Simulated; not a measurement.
# Counting the atoms in a cell of ZnGeP₂

ZnGeP₂ in the tetragonal space group I4̄2d; a = 5.425 Å and c = 10.709 Å. This is the relaxed structure, by PBEsol.

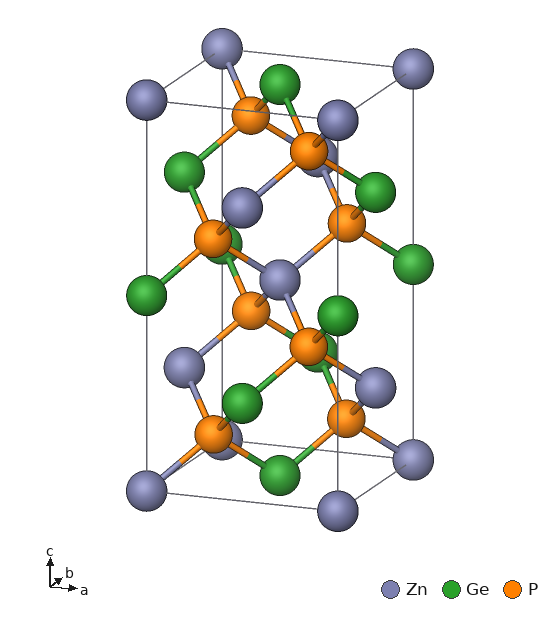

An atom on a face belongs half to this cell, one on an edge a quarter and one at a corner an eighth, since the neighbouring cells share it. That gives:

| element | place | drawn | share of each | atoms |
| --- | --- | --- | --- | --- |
| Zn | at a corner | 8 | 1/8 | 1 |
| Zn | on a face | 4 | 1/2 | 2 |
| Zn | inside | 1 | 1 | 1 |
| Ge | on an edge | 4 | 1/4 | 1 |
| Ge | on a face | 6 | 1/2 | 3 |
| P | inside | 8 | 1 | 8 |

So the cell holds 4 Zn, 4 Ge and 8 P, which is four formula units of ZnGeP₂.

Its volume is 315.12 Å³ and the atoms in it weigh 799.83 u, so the density is 799.83 × 1.6605 / 315.12 = 4.21 g/cm³.

Cost of the run (cell relaxation, PBEsol, ZnGeP2, 8 atoms, k-mesh 6×6×6, cutoff 420 eV): 23 s of wall time on 4 threads of Intel Xeon Platinum 8488C (Sapphire Rapids), shared host.
